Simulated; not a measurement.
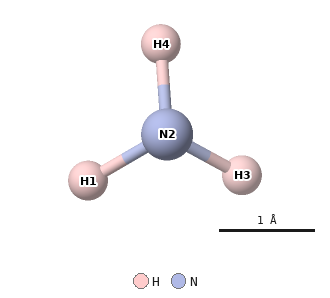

Figure 1. The structure (ball-and-stick view, seen on its broad side; atoms are numbered from 1 in the order of the input). Bond lengths as drawn: H–N 1.01 Å.

## Run report: NH₃, single-point calculation

- system: NH₃
- method: RKS CAM-B3LYP-D4/def2-TZVPP

The geometry comes from this level: PBE0-D4/def2-TZVP.

**Log**
```
Functional definition: CAM-B3LYP
  name "CAM-B3LYP"
  cite "Yanai, Tew & Handy, Chem. Phys. Lett. 393, 51 (2004) doi:10.1016/j.cplett.2004.06.011"
  cite "Iikura, Tsuneda, Yanai & Hirao, J. Chem. Phys. 115, 3540 (2001) doi:10.1063/1.1383587"
  cite "Becke, Phys. Rev. A 38, 3098 (1988) doi:10.1103/PhysRevA.38.3098"
  cite "Lee, Yang & Parr, Phys. Rev. B 37, 785 (1988) doi:10.1103/PhysRevB.37.785"
  cite "Vosko, Wilk & Nusair, Can. J. Phys. 58, 1200 (1980) doi:10.1139/p80-159"
  parameter alpha = 0.19
  parameter beta = 0.46
  parameter omega = 0.33/bohr
  parameter ac = 0.81
  # Exact exchange under (alpha + beta erf(omega r))/r, Becke's under what is left of 1/r.
  exchange = (1 - alpha - beta)*b88_x + beta*b88_x_sr(omega) + alpha*exact_x + beta*exact_x_lr(omega)
  correlation = (1 - ac)*vwn5_c + ac*lyp_c
332 factors; their error is unknown
102 factors; integrals over basis functions are off by at most 1.2e-5 eV
mean field evaluation 1: about -1534.3622 eV, gradient 5.1e1 eV
mean field evaluation 2: about -1533.0474 eV, gradient 5.5e1 eV
mean field evaluation 4: about -1539.0085 eV, gradient 1.5e-1 eV
mean field evaluation 8: about -1539.0093 eV, gradient 1.8e-2 eV
mean field -1539.00931944 eV, -56.5575493113 hartree, gradient 6.4e-5 eV, S^2 0.000000; 0 other end points of the search recorded, 0 dependent functions left out
reference -1539.00938752 eV, -56.5575518135 hartree; 5, 5 occupied and 68, 68 virtual orbitals, 332 factors
Total energy: -1539.01811240 eV, -56.5578724466 hartree
```

This output came from the following input.

**The input**
```yaml
crystal:
  periodic: [false, false, false]
  atoms:
    - {symbol: H, position_ang: [1.717077, -0.617484, 0.606986]}
    - {symbol: N, position_ang: [1.313941, -1.434396, 0.164893]}
    - {symbol: H, position_ang: [0.497881, -1.692769, 0.705809]}
    - {symbol: H, position_ang: [0.985837, -1.146337, -0.748720]}
basis:
  gaussian: {orbitals: def2-TZVPP}
hamiltonian: {xc: {name: CAM-B3LYP}, dispersion: d4}
```

Command:
```bash
dft run in.yaml --threads 4 --pin off --events-out ev --progress --plain --max-ram 9574MiB
```

**Summary**

- outcome: converged
- total energy: −1539.0181 eV
- mean-field energy: −1539.0094 eV
- dispersion energy: −0.0087 eV
- SCF solution under orbital rotations: stable
- hardware: 4 threads of Intel Xeon, 31 GiB of memory available, shared host
- peak memory: 0.39 GiB

Timing: the CAM-B3LYP-D4/def2-TZVPP run behind this (4 atoms in its input) took 0.2 s of wall time on 4 threads of Intel Xeon 6975P-C. The machine was shared, so the time is rough. The program was a development build.
